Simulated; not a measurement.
**AlGaN2: a two-dimensional strain map**

The task, for AlGaN2: strain the cell in the xy plane and along z independently.

Program: an electronic-structure code. Level of theory: DFT LDA, scalar-relativistic, plane waves, PAW. These are calculated values, not measurements.

### Step 1. Starting point

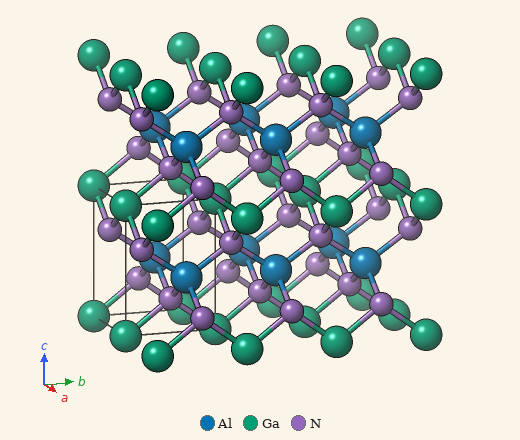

The starting structure, seen slightly off an axis (aluminium blue, gallium teal, nitrogen purple). 2×3×2 cells are drawn. Atoms on the faces are drawn again on the opposite ones.

As a file:

```cif
data_structure
_symmetry_space_group_name_H-M 'P 1'
_symmetry_Int_Tables_number 1
_cell_length_a 3.1409
_cell_length_b 3.1409
_cell_length_c 4.4238
_cell_angle_alpha 90.000
_cell_angle_beta 90.000
_cell_angle_gamma 90.000
_cell_volume 43.64
loop_
_atom_site_label
_atom_site_type_symbol
_atom_site_fract_x
_atom_site_fract_y
_atom_site_fract_z
_atom_site_occupancy
Al1 Al 0.50000 0.50000 0.50000 1
Ga1 Ga 0.00000 0.00000 0.00000 1
N1 N 0.50000 0.00000 0.73826 1
N2 N 0.00000 0.50000 0.26174 1
```

It goes back to an entry of the Materials Project, which need not be the stable form.

The cell is taken as given, not relaxed at this level.

### Step 2. The reference cell

Reference values: F = -4971.8729 eV; pressure -4.97 GPa; largest force 0.197 eV/Å; gap on the mesh 2.86 eV. It was computed beforehand with the settings of the runs below.

### Step 3. Setting up a two-dimensional strain map

The cell is strained by p along both x and y and by q along z, with fractional coordinates fixed.

### Step 4. Point p = -0.030, q = -0.030

input.yaml

```yaml
crystal:
  lattice:
    - [3.0466507372, 0.0, 0.0]
    - [0.0, 3.0466507372, 0.0]
    - [0.0, 0.0, 4.2911228018]
  atoms:
    - { symbol: Al, position: [0.5, 0.5, 0.5] }
    - { symbol: Ga, position: [0.0, 0.0, 0.0] }
    - { symbol: "N", position: [0.5, 0.0, 0.73826481] }
    - { symbol: "N", position: [0.0, 0.5, 0.26173519] }
basis:
  ecutwfc: 420
kpoints:
  mp_grid: { grid: [8, 8, 6] }
hamiltonian:
  xc: lda
scf:
  occupations: { method: gaussian, width: 0.05 }
output:
  forces: true
  stress: true
  eigenvalues: true
```

Run with:

```console
$ dft run input.yaml --threads 1 --pin off --max-ram 2560MiB --backend cpu --events-out ev --progress --plain --runs-dir out
```

The log of the run, cut to the lines that bear on the results:

```text
Warning: RAYON_NUM_THREADS=1 ignored (pool sized by the plan → 1); use --threads N
[...]
Pseudopotentials: kind: paw
Pseudopotential: Al, paw, valence charge 3, recommended cutoff 420 eV (normal), Al.paw
Pseudopotential: Ga, paw, valence charge 13, recommended cutoff 420 eV (normal), Ga.paw
Pseudopotential: N, paw, valence charge 5, recommended cutoff 420 eV (normal), N.paw
Functional definition: SPW92
[...]
Crystal: 4 atoms, lattice volume = 39.831 Å³
Basis set: ecut = 420 eV, 775 PW (Γ)
Bands: 17, of which v1, the nominal top of the filled ones, is band 13 counted from 1 (12 counted from 0)
Symmetry: 8 space group operations
Space group: P-4m2 (ITA 115), of the structure as read, at distance tolerance 3.4e-5 Å
[...]
Free energy (F): -4971.765336 eV
[...]
E sigma→0 (E₀):  -4971.765336 eV
Fermi energy:    10.959315 eV
[...]
--- Forces (eV/Å), atoms counted from 1 ---
  atom   1  Al    -0.00000000     0.00000000     0.00000000
  atom   2  Ga    -0.00000000     0.00000000     0.00000000
  atom   3  N      0.00000000     0.00000000     0.19782809
  atom   4  N      0.00000000     0.00000000    -0.19782809
[...]
--- Stress (GPa, compression-positive) ---
       15.738715       0.000000      -0.000000
        0.000000      15.738715       0.000000
       -0.000000       0.000000      15.236005
  P = ⅓ Tr σ = 15.5711 GPa (155.711 kbar)
--- Band table (eV; the first three rows and the last of 60) ---
  k-point 0: bands = ["-6.7363", "-5.0316", "-3.8400", "-3.8400", "-3.7946", "-3.5759", "-2.3335", "3.4028", "6.7539", "6.7539", "9.0161", "9.3214", "9.3214", "12.8654", "12.9282", "17.2832", "21.1304"]
[...]
```

It took 14 s on 1 thread of Intel Xeon at 2.50GHz (Skylake/Cascade Lake), shared host; peak memory 0.36 GiB.

### Step 5. Point p = -0.030, q = 0.000

Edit input.yaml of step 4 so:

```diff
@@ -4,3 +4,3 @@
     - [0.0, 3.0466507372, 0.0]
-    - [0.0, 0.0, 4.2911228018]
+    - [0.0, 0.0, 4.42383794]
   atoms:
@@ -22 +22,5 @@
   eigenvalues: true
+  write_density: true
+  write_potential: true
+  elf: true
+  volumetric_format: npy
```

Run with:

```console
$ dft run input.yaml --threads 1 --pin off --max-ram 2560MiB --backend cpu --events-out ev --progress --plain --runs-dir out
```

The log of the run, cut to the lines that bear on the results:

```text
[...]
SCF converged after 6 iterations
Free energy (F): -4971.842148 eV
[...]
E sigma→0 (E₀):  -4971.842148 eV
Fermi energy:    10.522493 eV
[...]
--- Forces (eV/Å), atoms counted from 1 ---
  atom   1  Al    -0.00000000     0.00000000     0.00000000
  atom   2  Ga    -0.00000000     0.00000000     0.00000000
  atom   3  N      0.00000000     0.00000000     0.26743903
  atom   4  N      0.00000000     0.00000000    -0.26743903
[...]
--- Stress (GPa, compression-positive) ---
        9.403445       0.000000      -0.000000
        0.000000       9.403445       0.000000
       -0.000000       0.000000       4.772244
  P = ⅓ Tr σ = 7.8597 GPa (78.597 kbar)
--- Band table (eV; the first three rows and the last of 60) ---
  k-point 0: bands = ["-6.9193", "-5.3623", "-4.2445", "-4.2445", "-4.2038", "-4.0156", "-2.8552", "2.8669", "6.5780", "6.5780", "8.5263", "8.9411", "8.9411", "12.2047", "12.5944", "17.0289", "20.4435"]
[...]
```

It took 15 s on 1 thread of Intel Xeon at 2.50GHz (Skylake/Cascade Lake), shared host; peak memory 0.36 GiB.

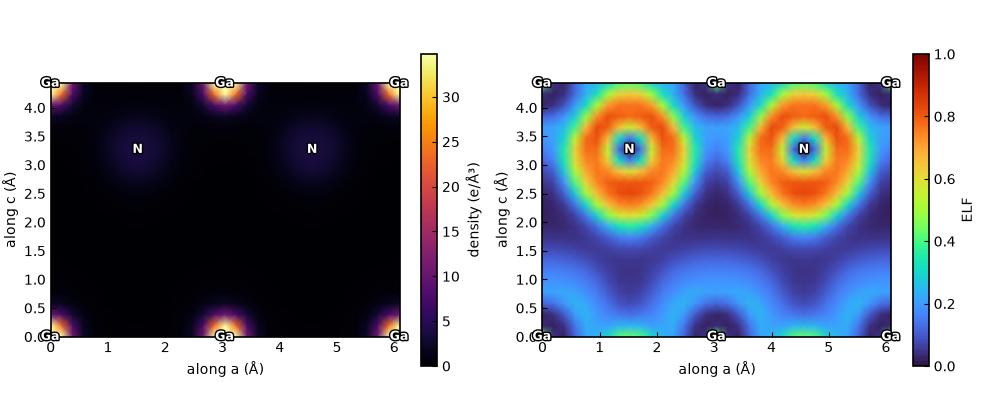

Density (left) and ELF (right) in a lattice plane of the grid's cell (edges 3.05 and 4.42 Å, at 0.000 of the third edge), which holds Ga and N. Only atoms in the plane are labelled; the density scale stops at 34.78 e/Å³. Both are smooth fields of the valence electrons: close to the nuclei they are not physical.

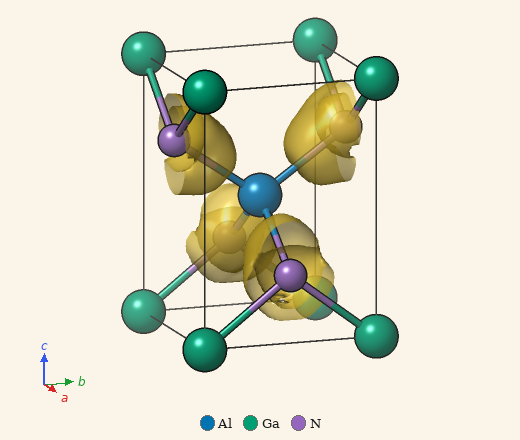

Surface of ELF = 0.77, drawn in one cell.

Outside the cores ELF peaks at 0.89 on the N–Al line, 0.8 Å from N; 0.83 in the shell around N, 0.7 Å from N.

### Step 6. p = -0.030, q = 0.030

Edit input.yaml of step 5 so:

```diff
@@ -4,3 +4,3 @@
     - [0.0, 3.0466507372, 0.0]
-    - [0.0, 0.0, 4.42383794]
+    - [0.0, 0.0, 4.5565530782]
   atoms:
@@ -22,5 +22 @@
   eigenvalues: true
-  write_density: true
-  write_potential: true
-  elf: true
-  volumetric_format: npy
```

Run with:

```console
$ dft run input.yaml --threads 1 --pin off --max-ram 2560MiB --backend cpu --events-out ev --progress --plain --runs-dir out
```

The log of the run, cut to the lines that bear on the results:

```text
[...]
SCF converged after 6 iterations
Free energy (F): -4971.839770 eV
[...]
E sigma→0 (E₀):  -4971.839770 eV
Fermi energy:    10.083059 eV
[...]
--- Forces (eV/Å), atoms counted from 1 ---
  atom   1  Al    -0.00000000     0.00000000     0.00000000
  atom   2  Ga    -0.00000000     0.00000000     0.00000000
  atom   3  N      0.00000000     0.00000000     0.31842970
  atom   4  N      0.00000000     0.00000000    -0.31842970
[...]
--- Stress (GPa, compression-positive) ---
        4.249106       0.000000      -0.000000
        0.000000       4.249106       0.000000
       -0.000000       0.000000      -5.270101
  P = ⅓ Tr σ = 1.0760 GPa (10.760 kbar)
--- Band table (eV; the first three rows and the last of 60) ---
  k-point 0: bands = ["-7.0884", "-5.6774", "-4.6349", "-4.6349", "-4.5993", "-4.4405", "-3.3416", "2.3684", "6.4171", "6.4171", "8.0574", "8.5933", "8.5933", "11.5723", "12.2909", "16.7817", "19.8033"]
[...]
```

Run time: 16 s. Hardware: 1 thread of Intel Xeon at 2.50GHz (Skylake/Cascade Lake), shared host; peak memory 0.36 GiB.

### Step 7. p = 0.000, q = -0.030

Edit input.yaml of step 6 so:

```diff
@@ -2,5 +2,5 @@
   lattice:
-    - [3.0466507372, 0.0, 0.0]
-    - [0.0, 3.0466507372, 0.0]
-    - [0.0, 0.0, 4.5565530782]
+    - [3.1408770487, 0.0, 0.0]
+    - [0.0, 3.1408770487, 0.0]
+    - [0.0, 0.0, 4.2911228018]
   atoms:
```

Run with:

```console
$ dft run input.yaml --threads 1 --pin off --max-ram 2560MiB --backend cpu --events-out ev --progress --plain --runs-dir out
```

The log of the run, cut to the lines that bear on the results:

```text
[...]
SCF converged after 6 iterations
Free energy (F): -4971.880886 eV
[...]
E sigma→0 (E₀):  -4971.880886 eV
Fermi energy:    10.004888 eV
[...]
--- Forces (eV/Å), atoms counted from 1 ---
  atom   1  Al    -0.00000000     0.00000000     0.00000000
  atom   2  Ga    -0.00000000     0.00000000     0.00000000
  atom   3  N      0.00000000     0.00000000     0.13878568
  atom   4  N      0.00000000     0.00000000    -0.13878568
[...]
--- Stress (GPa, compression-positive) ---
       -0.212552       0.000000      -0.000000
        0.000000      -0.212552       0.000000
       -0.000000       0.000000       3.193062
  P = ⅓ Tr σ = 0.9227 GPa (9.227 kbar)
--- Band table (eV; the first three rows and the last of 60) ---
  k-point 0: bands = ["-7.0988", "-5.6579", "-4.6586", "-4.6586", "-4.6112", "-4.4305", "-3.0228", "3.0078", "5.9102", "5.9102", "8.3047", "8.4453", "8.4453", "11.5639", "11.9274", "15.7723", "19.8277"]
[...]
```

It took 12 s on 1 thread of Intel Xeon at 2.50GHz (Skylake/Cascade Lake), shared host; peak memory 0.35 GiB.

### Step 8. At p = 0.000, q = 0.030

Edit input.yaml of step 7 so:

```diff
@@ -4,3 +4,3 @@
     - [0.0, 3.1408770487, 0.0]
-    - [0.0, 0.0, 4.2911228018]
+    - [0.0, 0.0, 4.5565530782]
   atoms:
```

Run with:

```console
$ dft run input.yaml --threads 1 --pin off --max-ram 2560MiB --backend cpu --events-out ev --progress --plain --runs-dir out
```

The log of the run, cut to the lines that bear on the results:

```text
[...]
SCF converged after 6 iterations
Free energy (F): -4971.798260 eV
[...]
E sigma→0 (E₀):  -4971.798260 eV
Fermi energy:    9.044159 eV
[...]
--- Forces (eV/Å), atoms counted from 1 ---
  atom   1  Al    -0.00000000     0.00000000     0.00000000
  atom   2  Ga    -0.00000000     0.00000000     0.00000000
  atom   3  N      0.00000000    -0.00000000     0.23931035
  atom   4  N      0.00000000     0.00000000    -0.23931035
[...]
--- Stress (GPa, compression-positive) ---
       -8.645489       0.000000       0.000000
        0.000000      -8.645489       0.000000
        0.000000       0.000000     -13.092084
  P = ⅓ Tr σ = -10.1277 GPa (-101.277 kbar)
--- Band table (eV; the first three rows and the last of 60) ---
  k-point 0: bands = ["-7.4390", "-6.2895", "-5.4274", "-5.4274", "-5.3875", "-5.2588", "-3.9794", "2.0097", "5.5876", "5.5876", "7.3971", "7.7472", "7.7472", "10.3405", "11.2973", "15.2973", "18.5362"]
[...]
```

Wall time 12 s (1 thread of Intel Xeon at 2.50GHz (Skylake/Cascade Lake), shared host); peak memory 0.36 GiB.

### Step 9. Point p = 0.030, q = -0.030

Edit input.yaml of step 8 so:

```diff
@@ -2,5 +2,5 @@
   lattice:
-    - [3.1408770487, 0.0, 0.0]
-    - [0.0, 3.1408770487, 0.0]
-    - [0.0, 0.0, 4.5565530782]
+    - [3.2351033602, 0.0, 0.0]
+    - [0.0, 3.2351033602, 0.0]
+    - [0.0, 0.0, 4.2911228018]
   atoms:
@@ -22 +22,5 @@
   eigenvalues: true
+  write_density: true
+  write_potential: true
+  elf: true
+  volumetric_format: npy
```

Run with:

```console
$ dft run input.yaml --threads 1 --pin off --max-ram 2560MiB --backend cpu --events-out ev --progress --plain --runs-dir out
```

The log of the run, cut to the lines that bear on the results:

```text
[...]
SCF converged after 6 iterations
Free energy (F): -4971.772776 eV
[...]
E sigma→0 (E₀):  -4971.772776 eV
Fermi energy:    9.002513 eV
[...]
--- Forces (eV/Å), atoms counted from 1 ---
  atom   1  Al    -0.00000000     0.00000000     0.00000000
  atom   2  Ga    -0.00000000     0.00000000     0.00000000
  atom   3  N      0.00000000     0.00000000     0.08082737
  atom   4  N      0.00000000     0.00000000    -0.08082737
[...]
--- Stress (GPa, compression-positive) ---
      -12.641704       0.000000      -0.000000
        0.000000     -12.641704       0.000000
       -0.000000       0.000000      -5.630157
  P = ⅓ Tr σ = -10.3045 GPa (-103.045 kbar)
--- Band table (eV; the first three rows and the last of 60) ---
  k-point 0: bands = ["-7.4277", "-6.2570", "-5.4297", "-5.4297", "-5.3852", "-5.2314", "-3.6680", "2.6486", "5.1537", "5.1537", "7.6505", "7.6505", "7.6511", "10.3532", "11.0382", "14.3624", "18.6285"]
[...]
```

Wall time 14 s (1 thread of Intel Xeon at 2.50GHz (Skylake/Cascade Lake), shared host); peak memory 0.36 GiB.

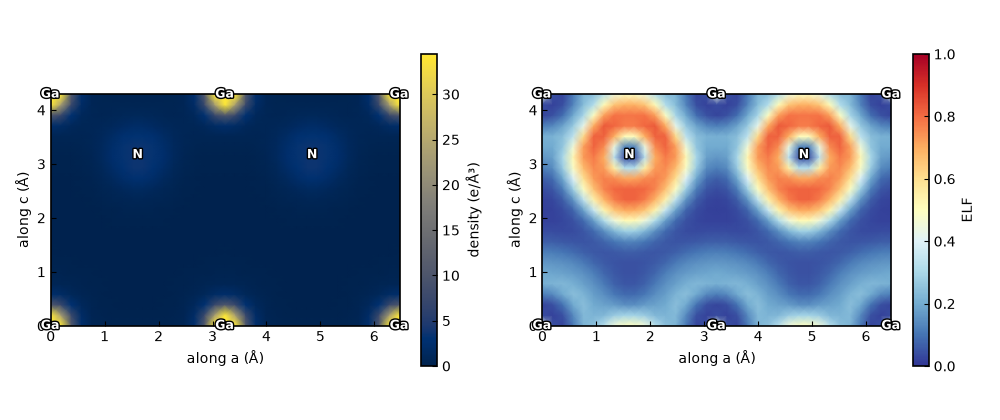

Density (left) and ELF (right) in a lattice plane of the grid's cell (edges 3.24 and 4.29 Å, at 0.000 of the third edge), which holds Ga and N. Only atoms in the plane are labelled; the density scale stops at 34.44 e/Å³. Both are smooth fields of the valence electrons: close to the nuclei they are not physical.

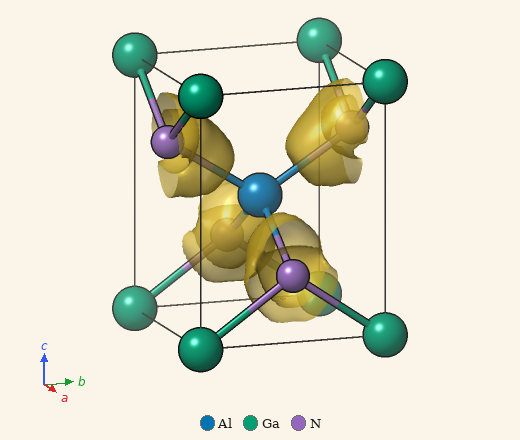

Surface of ELF = 0.77, drawn in one cell.

Outside the cores ELF peaks at 0.89 on the N–Al line, 0.9 Å from N; 0.83 in the shell around N, 0.7 Å from N.

### Step 10. Point p = 0.030, q = 0.000

Edit input.yaml of step 9 so:

```diff
@@ -4,3 +4,3 @@
     - [0.0, 3.2351033602, 0.0]
-    - [0.0, 0.0, 4.2911228018]
+    - [0.0, 0.0, 4.42383794]
   atoms:
@@ -22,5 +22 @@
   eigenvalues: true
-  write_density: true
-  write_potential: true
-  elf: true
-  volumetric_format: npy
```

Run with:

```console
$ dft run input.yaml --threads 1 --pin off --max-ram 2560MiB --backend cpu --events-out ev --progress --plain --runs-dir out
```

The log of the run, cut to the lines that bear on the results:

```text
[...]
SCF converged after 6 iterations
Free energy (F): -4971.695208 eV
[...]
E sigma→0 (E₀):  -4971.695208 eV
Fermi energy:    8.531076 eV
[...]
--- Forces (eV/Å), atoms counted from 1 ---
  atom   1  Al    -0.00000000     0.00000000     0.00000000
  atom   2  Ga    -0.00000000     0.00000000     0.00000000
  atom   3  N      0.00000000     0.00000000     0.12875500
  atom   4  N      0.00000000     0.00000000    -0.12875500
[...]
--- Stress (GPa, compression-positive) ---
      -15.980476       0.000000      -0.000000
        0.000000     -15.980476       0.000000
       -0.000000       0.000000     -12.216458
  P = ⅓ Tr σ = -14.7258 GPa (-147.258 kbar)
--- Band table (eV; the first three rows and the last of 60) ---
  k-point 0: bands = ["-7.5989", "-6.5738", "-5.8087", "-5.8087", "-5.7670", "-5.6359", "-4.1368", "2.1478", "4.9924", "4.9924", "7.2102", "7.3014", "7.3014", "9.7601", "10.7097", "14.1360", "17.9865"]
[...]
```

Wall time 14 s (1 thread of Intel Xeon at 2.50GHz (Skylake/Cascade Lake), shared host); peak memory 0.36 GiB.

### Step 11. Point p = 0.030, q = 0.030

Edit input.yaml of step 10 so:

```diff
@@ -4,3 +4,3 @@
     - [0.0, 3.2351033602, 0.0]
-    - [0.0, 0.0, 4.42383794]
+    - [0.0, 0.0, 4.5565530782]
   atoms:
```

Run with:

```console
$ dft run input.yaml --threads 1 --pin off --max-ram 2560MiB --backend cpu --events-out ev --progress --plain --runs-dir out
```

The log of the run, cut to the lines that bear on the results:

```text
[...]
SCF converged after 6 iterations
Free energy (F): -4971.561573 eV
[...]
E sigma→0 (E₀):  -4971.561573 eV
Fermi energy:    8.087982 eV
[...]
--- Forces (eV/Å), atoms counted from 1 ---
  atom   1  Al    -0.00000000     0.00000000     0.00000000
  atom   2  Ga    -0.00000000     0.00000000     0.00000000
  atom   3  N      0.00000000     0.00000000     0.16414224
  atom   4  N      0.00000000     0.00000000    -0.16414224
[...]
--- Stress (GPa, compression-positive) ---
      -18.567110       0.000000      -0.000000
        0.000000     -18.567110       0.000000
       -0.000000       0.000000     -18.562669
  P = ⅓ Tr σ = -18.5656 GPa (-185.656 kbar)
--- Band table (eV; the first three rows and the last of 60) ---
  k-point 0: bands = ["-7.7581", "-6.8774", "-6.1727", "-6.1727", "-6.1337", "-6.0251", "-4.5725", "1.6822", "4.8440", "4.8440", "6.7887", "6.9800", "6.9800", "9.1952", "10.4112", "13.9117", "17.3801"]
[...]
```

Run time: 14 s. Hardware: 1 thread of Intel Xeon at 2.50GHz (Skylake/Cascade Lake), shared host; peak memory 0.36 GiB.

[end of part 1 of 3]
